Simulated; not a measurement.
Single-point calculation of H2S

- system: H2S
- method: RKS wB97X-V/def2-TZVPP

The geometry comes from this level: PBE0-D4/def2-TZVP.

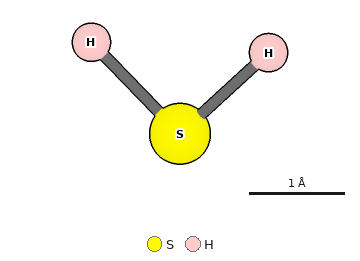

**Figure 1.** The structure (ball-and-stick view, seen at a tilt). Bond lengths as drawn: H–S 1.34 Å.

Input:
```yaml
crystal:
  periodic: [false, false, false]
  atoms:
    - {symbol: S, position_ang: [0.456330, 1.673325, -0.627452]}
    - {symbol: H, position_ang: [1.194920, 1.594255, 0.489442]}
    - {symbol: H, position_ang: [1.378980, 1.019644, -1.348996]}
basis:
  gaussian: {orbitals: def2-TZVPP}
hamiltonian: {xc: {name: wB97X-V}}
```

Hardware: 4 threads of Intel Xeon @ 2.60GHz, 23 GiB of memory available, shared host.

Launched with:
```bash
dft run in.yaml --threads 4 --pin off --events-out ev --progress --plain --max-ram 9574MiB
```

What the program printed:
```
Functional definition: wB97X-V
  name "wB97X-V"
  cite "Mardirossian & Head-Gordon, Phys. Chem. Chem. Phys. 16, 9904 (2014) doi:10.1039/C3CP54374A"
  cite "Becke, J. Chem. Phys. 107, 8554 (1997) doi:10.1063/1.475007"
  cite "Vydrov & Van Voorhis, J. Chem. Phys. 133, 244103 (2010) doi:10.1063/1.3521275"
  parameter omega = 0.3/bohr
  parameter cx = 0.167
  parameter cx1 = 0.603
  parameter cx2 = 1.194
  parameter css0 = 0.556
  parameter css1 = -0.257
  parameter cos0 = 1.219
  parameter cos1 = -1.850
  parameter b = 6.0
  parameter c = 0.01
  exchange = spin_sum(e_x_unif_sr(omega)*poly(b97_u_x, 1 - cx, cx1, cx2)) + cx*exact_x_sr(omega) + exact_x_lr(omega)
  correlation = spin_sum(e_c_pw_same_spin*poly(b97_u_same, css0, css1))
      + integral(e_c_pw_opposite_spin*poly(b97_u_opposite, cos0, cos1)) + vv10(b, c)
409 factors; their error is unknown
87 factors; integrals over basis functions are off by at most 4.4e-5 eV
mean field evaluation 1: about -10866.2845 eV, gradient 1.0e1 eV
mean field evaluation 2: about -10866.5833 eV, gradient 6.3e0 eV
mean field evaluation 4: about -10866.6565 eV, gradient 2.1e-1 eV
mean field evaluation 8: about -10866.6639 eV, gradient 1.2e-3 eV
mean field -10866.66389327 eV, -399.3425323884 hartree, gradient 7.8e-5 eV, S^2 0.000000; 0 other end points of the search recorded, 0 dependent functions left out
reference -10866.66389211 eV, -399.3425323456 hartree; 9, 9 occupied and 61, 61 virtual orbitals, 409 factors
Total energy: -10866.66389211 eV, -399.3425323456 hartree
```

Summary:

```tsv
quantity	value
outcome	converged
total energy	−10866.6639 eV
SCF solution under orbital rotations	stable
peak memory	0.47 GiB
```

Cost: the wB97X-V/def2-TZVPP run behind this (3 atoms in its input) took 0.45 s on 4 threads of Intel Xeon at 2.6 GHz. The machine was shared, and the program was a development build.
